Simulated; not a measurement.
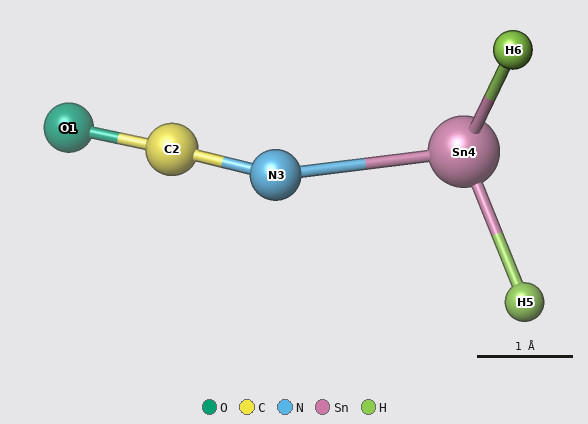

Fig. 1: The input geometry (ball-and-stick view, seen at a tilt; atoms are numbered from 1 in the order of the input). Sticks mark near contacts. Bond lengths as drawn: C–N 1.20 Å, C–O 1.17 Å, H–Sn 1.72 Å and N–Sn 2.03 Å.

# Molecular dynamics, with input and output: CH₂NOSn (part 1 of 2)

- system: CH₂NOSn, multiplicity 2, SMILES O=C=[N][SnH2]
- method: UKS PBE/def2-SVP

The geometry comes from this level: PBE0-D4/def2-TZVP. Figures and captions count atoms from 1; the log counts them from 0 in places.

### The input
```yaml
crystal:
  periodic: [false, false, false]
  atoms:
    - {symbol: O, position_ang: [1.570306, -2.129780, 1.227397]}
    - {symbol: C, position_ang: [1.069369, -1.201311, 0.724692]}
    - {symbol: N, position_ang: [0.608561, -0.217302, 0.215729]}
    - {symbol: Sn, position_ang: [-1.068514, 0.526392, -0.649603]}
    - {symbol: H, position_ang: [-0.474584, 1.299081, -2.067108]}
    - {symbol: H, position_ang: [-1.663137, 1.659020, 0.502592]}
basis:
  gaussian: {orbitals: def2-SVP}
magnetization: {spin_polarized: true, initial_magnetization: 1}
hamiltonian: {xc: {name: PBE}}
md: {timestep: 0.5 fs, n_steps: 30, ensemble: nvt_langevin, temperature: 1000, initial_velocities: maxwell_boltzmann, friction: 0.01, seed: 723}
```

Run on 4 threads of INTEL XEON PLATINUM @ 2.10GHz, 23 GiB of memory available, shared host.

Launched with:
```bash
dft run in.yaml --threads 4 --pin off --events-out ev --progress --plain --max-ram 10444MiB
```

### Log
```
Functional definition: PBE
  name "PBE"
  cite "Perdew, Burke & Ernzerhof, Phys. Rev. Lett. 77, 3865 (1996) doi:10.1103/PhysRevLett.77.3865"
  parent pbe
  parameter kappa = 0.804
  parameter beta = 0.06672455060314922
  exchange = pbe_x(kappa = kappa, mu = beta*pi^2/3)
  correlation = pbe_c(beta = beta)
880 factors; their error is unknown
mean field evaluation 1: about -10421.1535 eV, gradient 4.2e1 eV
mean field evaluation 2: about -10374.4210 eV, gradient 9.7e1 eV
mean field evaluation 4: about -10428.0396 eV, gradient 8.8e0 eV
mean field evaluation 8: about -10428.5290 eV, gradient 1.4e-1 eV
mean field evaluation 16: about -10428.5047 eV, gradient 2.5e-4 eV
mean field -10428.50468229 eV, -383.2404783799 hartree, gradient 5.6e-5 eV, S^2 0.751021; 0 other end points of the search recorded, 0 dependent functions left out
the calculation of the forces begins
reference -10428.50471679 eV, -383.2404796476 hartree; 23, 22 occupied and 55, 56 virtual orbitals, 880 factors
md step     0: t =     0.00 fs  T =   833.3 K  F+E_penalty+E_count = -10428.50468229 eV  E_kin = 0.646300 eV  (29 SCF iters)
these checks for a lower state are left out or cut short: starts, cluster_reference, orbital_swaps, neighbouring_geometries, increment
880 factors; their error is unknown
mean field -10428.49755340 eV, -383.2402163978 hartree, gradient 1.2e-5 eV, S^2 0.751001; 0 other end points of the search recorded, 0 dependent functions left out
the calculation of the forces begins
reference -10428.49758788 eV, -383.2402176649 hartree; 23, 22 occupied and 55, 56 virtual orbitals, 880 factors
md step     1: t =     0.50 fs  T =   774.2 K  F+E_penalty+E_count = -10428.49755340 eV  E_kin = 0.600416 eV  (31 SCF iters)
[... from here on the SCF iterations and repeated set-up lines of each step are left out, up to the last step ...]
md step     2: t =     1.00 fs  T =   747.2 K  F+E_penalty+E_count = -10428.48861325 eV  E_kin = 0.579463 eV  (30 SCF iters)
md step     3: t =     1.50 fs  T =   698.5 K  F+E_penalty+E_count = -10428.47949776 eV  E_kin = 0.541707 eV  (30 SCF iters)
md step     4: t =     2.00 fs  T =   728.5 K  F+E_penalty+E_count = -10428.47071298 eV  E_kin = 0.564983 eV  (30 SCF iters)
md step     5: t =     2.50 fs  T =   764.6 K  F+E_penalty+E_count = -10428.45931579 eV  E_kin = 0.592980 eV  (30 SCF iters)
md step     6: t =     3.00 fs  T =   772.9 K  F+E_penalty+E_count = -10428.44578619 eV  E_kin = 0.599398 eV  (30 SCF iters)
md step     7: t =     3.50 fs  T =   704.0 K  F+E_penalty+E_count = -10428.43296386 eV  E_kin = 0.545977 eV  (30 SCF iters)
md step     8: t =     4.00 fs  T =   639.4 K  F+E_penalty+E_count = -10428.42233517 eV  E_kin = 0.495888 eV  (30 SCF iters)
md step     9: t =     4.50 fs  T =   603.8 K  F+E_penalty+E_count = -10428.41263123 eV  E_kin = 0.468292 eV  (30 SCF iters)
md step    10: t =     5.00 fs  T =   682.4 K  F+E_penalty+E_count = -10428.40446196 eV  E_kin = 0.529247 eV  (30 SCF iters)
md step    11: t =     5.50 fs  T =   698.3 K  F+E_penalty+E_count = -10428.40062528 eV  E_kin = 0.541536 eV  (30 SCF iters)
md step    12: t =     6.00 fs  T =   713.7 K  F+E_penalty+E_count = -10428.39774711 eV  E_kin = 0.553512 eV  (31 SCF iters)
md step    13: t =     6.50 fs  T =   718.3 K  F+E_penalty+E_count = -10428.39113541 eV  E_kin = 0.557111 eV  (31 SCF iters)
md step    14: t =     7.00 fs  T =   734.8 K  F+E_penalty+E_count = -10428.37849321 eV  E_kin = 0.569888 eV  (31 SCF iters)
md step    15: t =     7.50 fs  T =   690.0 K  F+E_penalty+E_count = -10428.36026620 eV  E_kin = 0.535144 eV  (31 SCF iters)
md step    16: t =     8.00 fs  T =   648.0 K  F+E_penalty+E_count = -10428.33785109 eV  E_kin = 0.502561 eV  (31 SCF iters)
md step    17: t =     8.50 fs  T =   645.2 K  F+E_penalty+E_count = -10428.31167907 eV  E_kin = 0.500357 eV  (32 SCF iters)
md step    18: t =     9.00 fs  T =   603.4 K  F+E_penalty+E_count = -10428.28284540 eV  E_kin = 0.467971 eV  (32 SCF iters)
md step    19: t =     9.50 fs  T =   530.2 K  F+E_penalty+E_count = -10428.25372162 eV  E_kin = 0.411212 eV  (33 SCF iters)
md step    20: t =    10.00 fs  T =   436.0 K  F+E_penalty+E_count = -10428.22610281 eV  E_kin = 0.338110 eV  (33 SCF iters)
md step    21: t =    10.50 fs  T =   393.0 K  F+E_penalty+E_count = -10428.19973318 eV  E_kin = 0.304831 eV  (34 SCF iters)
md step    22: t =    11.00 fs  T =   339.3 K  F+E_penalty+E_count = -10428.17508781 eV  E_kin = 0.263122 eV  (34 SCF iters)
md step    23: t =    11.50 fs  T =   308.1 K  F+E_penalty+E_count = -10428.15392994 eV  E_kin = 0.238967 eV  (35 SCF iters)
md step    24: t =    12.00 fs  T =   303.8 K  F+E_penalty+E_count = -10428.13782212 eV  E_kin = 0.235611 eV  (35 SCF iters)
md step    25: t =    12.50 fs  T =   280.2 K  F+E_penalty+E_count = -10428.12995311 eV  E_kin = 0.217290 eV  (35 SCF iters)
md step    26: t =    13.00 fs  T =   259.3 K  F+E_penalty+E_count = -10428.12991047 eV  E_kin = 0.201091 eV  (34 SCF iters)
md step    27: t =    13.50 fs  T =   279.6 K  F+E_penalty+E_count = -10428.13498685 eV  E_kin = 0.216877 eV  (34 SCF iters)
md step    28: t =    14.00 fs  T =   299.2 K  F+E_penalty+E_count = -10428.14659118 eV  E_kin = 0.232023 eV  (34 SCF iters)
md step    29: t =    14.50 fs  T =   296.3 K  F+E_penalty+E_count = -10428.16386808 eV  E_kin = 0.229765 eV  (33 SCF iters)
these checks for a lower state are left out or cut short: starts, cluster_reference, orbital_swaps, neighbouring_geometries, increment
880 factors; their error is unknown
mean field -10428.18439750 eV, -383.2287081308 hartree, gradient 1.3e-5 eV, S^2 0.751414; 0 other end points of the search recorded, 0 dependent functions left out
the calculation of the forces begins
reference -10428.18443193 eV, -383.2287093962 hartree; 23, 22 occupied and 55, 56 virtual orbitals, 880 factors
880 factors; their error is unknown
mean field evaluation 256: about -10426.6917 eV, gradient 1.7e1 eV
mean field -10428.18439750 eV, -383.2287081308 hartree, gradient 1.3e-5 eV, S^2 0.751414; 1 other end points of the search recorded, 0 dependent functions left out
the calculation of the forces begins
reference -10428.18443193 eV, -383.2287093962 hartree; 23, 22 occupied and 55, 56 virtual orbitals, 880 factors
md step    30: t =    15.00 fs  T =   344.8 K  F+E_penalty+E_count = -10428.18439750 eV  E_kin = 0.267379 eV  (32 SCF iters)
```

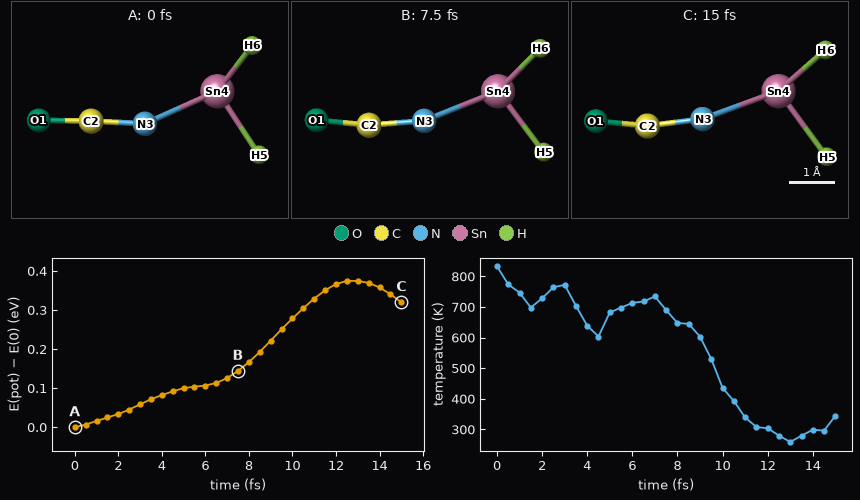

Fig. 2: Frames of the molecular dynamics (ball-and-stick, seen at a tilt) above the curves, on which the letters mark them. The trajectory kept here has 31 frames over 15 fs. The temperature starts at 833 K, ranges from 259 to 833 K and averages 416 K over the second half. The potential energy ends 0.320 eV above its first value. After an unweighted best fit of the last frame on the first, the root-mean-square displacement is 0.16 Å.

```
Total energy: -10428.18443193 eV, -383.2287093962 hartree
Atom 0 at     1.715839    -2.039627     1.341397 Å, force     0.517023    -0.758212    -0.899582 eV/Å
Atom 1 at     1.187184    -1.242046     0.640920 Å, force    -1.139773     1.779918     1.710438 eV/Å
Atom 2 at     0.579338    -0.208280     0.331041 Å, force     0.608367    -0.820722    -0.751628 eV/Å
Atom 3 at    -1.083947     0.522042    -0.673495 Å, force    -0.260945     0.866215    -0.666306 eV/Å
Atom 4 at    -0.578297     1.358318    -2.256255 Å, force    -0.065768    -0.517042     0.754482 eV/Å
Atom 5 at    -1.745762     1.900680     0.311696 Å, force     0.341095    -0.550157    -0.147404 eV/Å
Dipole moment:    -0.424944     0.144803    -0.309381 e Å
```

### Trajectory as extended XYZ (Å, eV, eV/Å), 31 frames, from step=0 to step=30
```
6
Properties=species:S:1:pos:R:3:forces:R:3 step=0 time_fs=0.0 energy=-10428.50468 temperature=833.3
O     1.5703   -2.1298    1.2274    0.7622  -1.3726   0.7496
C     1.0694   -1.2013    0.7247    0.1040  -0.2342   0.1269
N     0.6086   -0.2173    0.2157   -0.2755   1.2762  -0.5460
Sn   -1.0685    0.5264   -0.6496   -0.6080  -0.1056  -0.2812
H    -0.4746    1.2991   -2.0671    0.1234   0.1830  -0.2734
H    -1.6631    1.6590    0.5026   -0.1062   0.2532   0.2241
6
Properties=species:S:1:pos:R:3:forces:R:3 step=1 time_fs=0.5 energy=-10428.49755 temperature=774.2
O     1.5740   -2.1268    1.2331    0.8021  -1.4189   0.7095
C     1.0749   -1.2041    0.7186    0.0437  -0.1630   0.2084
N     0.6071   -0.2171    0.2220   -0.2963   1.2809  -0.6067
Sn   -1.0693    0.5262   -0.6504   -0.5849  -0.2430  -0.2329
H    -0.4875    1.2965   -2.0621    0.1777   0.2279  -0.3848
H    -1.6634    1.6615    0.4863   -0.1423   0.3161   0.3064
6
Properties=species:S:1:pos:R:3:forces:R:3 step=2 time_fs=1.0 energy=-10428.48861 temperature=747.2
O     1.5778   -2.1242    1.2388    0.8309  -1.4452   0.6624
C     1.0804   -1.2072    0.7130   -0.0427  -0.0367   0.2568
N     0.6056   -0.2165    0.2280   -0.2743   1.2081  -0.6256
Sn   -1.0701    0.5259   -0.6513   -0.5629  -0.3755  -0.1895
H    -0.5001    1.2953   -2.0574    0.2286   0.2700  -0.4914
H    -1.6632    1.6635    0.4710   -0.1795   0.3793   0.3874
6
Properties=species:S:1:pos:R:3:forces:R:3 step=3 time_fs=1.5 energy=-10428.47950 temperature=698.5
O     1.5821   -2.1217    1.2448    0.8259  -1.4120   0.5842
C     1.0857   -1.2099    0.7077   -0.1155   0.0732   0.3151
N     0.6040   -0.2155    0.2332   -0.2225   1.0880  -0.6182
Sn   -1.0708    0.5255   -0.6522   -0.5387  -0.4914  -0.1776
H    -0.5116    1.2951   -2.0548    0.2670   0.2985  -0.5700
H    -1.6636    1.6647    0.4566   -0.2162   0.4437   0.4665
6
Properties=species:S:1:pos:R:3:forces:R:3 step=4 time_fs=2.0 energy=-10428.47071 temperature=728.5
O     1.5866   -2.1193    1.2513    0.7810  -1.3081   0.4637
C     1.0907   -1.2123    0.7024   -0.1539   0.1259   0.4114
N     0.6022   -0.2143    0.2381   -0.1559   0.9510  -0.6014
Sn   -1.0715    0.5252   -0.6530   -0.5137  -0.5859  -0.1975
H    -0.5228    1.2954   -2.0550    0.2923   0.3111  -0.6170
H    -1.6648    1.6662    0.4427   -0.2498   0.5060   0.5407
6
Properties=species:S:1:pos:R:3:forces:R:3 step=5 time_fs=2.5 energy=-10428.45932 temperature=764.6
O     1.5912   -2.1169    1.2581    0.7094  -1.1560   0.3085
C     1.0958   -1.2144    0.6967   -0.1510   0.0990   0.5614
N     0.6007   -0.2131    0.2430   -0.1065   0.8462  -0.6045
Sn   -1.0724    0.5248   -0.6535   -0.4800  -0.6824  -0.2289
H    -0.5341    1.2946   -2.0565    0.3131   0.3188  -0.6543
H    -1.6656    1.6675    0.4289   -0.2851   0.5743   0.6178
6
Properties=species:S:1:pos:R:3:forces:R:3 step=6 time_fs=3.0 energy=-10428.44579 temperature=772.9
O     1.5958   -2.1147    1.2651    0.6308  -0.9889   0.1377
C     1.1014   -1.2165    0.6907   -0.1425   0.0542   0.7313
N     0.5994   -0.2120    0.2480   -0.0567   0.7451  -0.6123
Sn   -1.0731    0.5244   -0.6539   -0.4447  -0.7713  -0.2628
H    -0.5454    1.2927   -2.0594    0.3298   0.3218  -0.6824
H    -1.6660    1.6696    0.4156   -0.3168   0.6392   0.6885
6
Properties=species:S:1:pos:R:3:forces:R:3 step=7 time_fs=3.5 energy=-10428.43296 temperature=704.0
O     1.6003   -2.1128    1.2720    0.5419  -0.8050  -0.0473
C     1.1070   -1.2186    0.6847   -0.1424   0.0263   0.9008
N     0.5982   -0.2107    0.2526    0.0144   0.6105  -0.6028
Sn   -1.0738    0.5241   -0.6543   -0.4278  -0.8292  -0.2727
H    -0.5563    1.2908   -2.0626    0.3455   0.3233  -0.7080
H    -1.6685    1.6748    0.4025   -0.3317   0.6741   0.7301
6
Properties=species:S:1:pos:R:3:forces:R:3 step=8 time_fs=4.0 energy=-10428.42233 temperature=639.4
O     1.6047   -2.1111    1.2786    0.4567  -0.6405  -0.2238
C     1.1117   -1.2213    0.6792   -0.1485   0.0304   1.0572
N     0.5974   -0.2094    0.2571    0.0880   0.4640  -0.5879
Sn   -1.0742    0.5238   -0.6549   -0.4269  -0.8450  -0.2593
H    -0.5658    1.2899   -2.0659    0.3570   0.3197  -0.7224
H    -1.6732    1.6828    0.3906   -0.3263   0.6713   0.7363
6
Properties=species:S:1:pos:R:3:forces:R:3 step=9 time_fs=4.5 energy=-10428.41263 temperature=603.8
O     1.6090   -2.1091    1.2849    0.3866  -0.5085  -0.3806
C     1.1161   -1.2241    0.6739   -0.1799   0.0875   1.1854
N     0.5965   -0.2081    0.2612    0.1757   0.2950  -0.5625
Sn   -1.0745    0.5237   -0.6555   -0.4325  -0.8319  -0.2497
H    -0.5741    1.2896   -2.0706    0.3615   0.3066  -0.7186
H    -1.6774    1.6927    0.3793   -0.3113   0.6512   0.7260
```

Timing: the run behind this (6 atoms in its input) took 17 s (wall time) on 4 threads of Intel Xeon Platinum 8581C. The machine was shared, and the program was a development build.
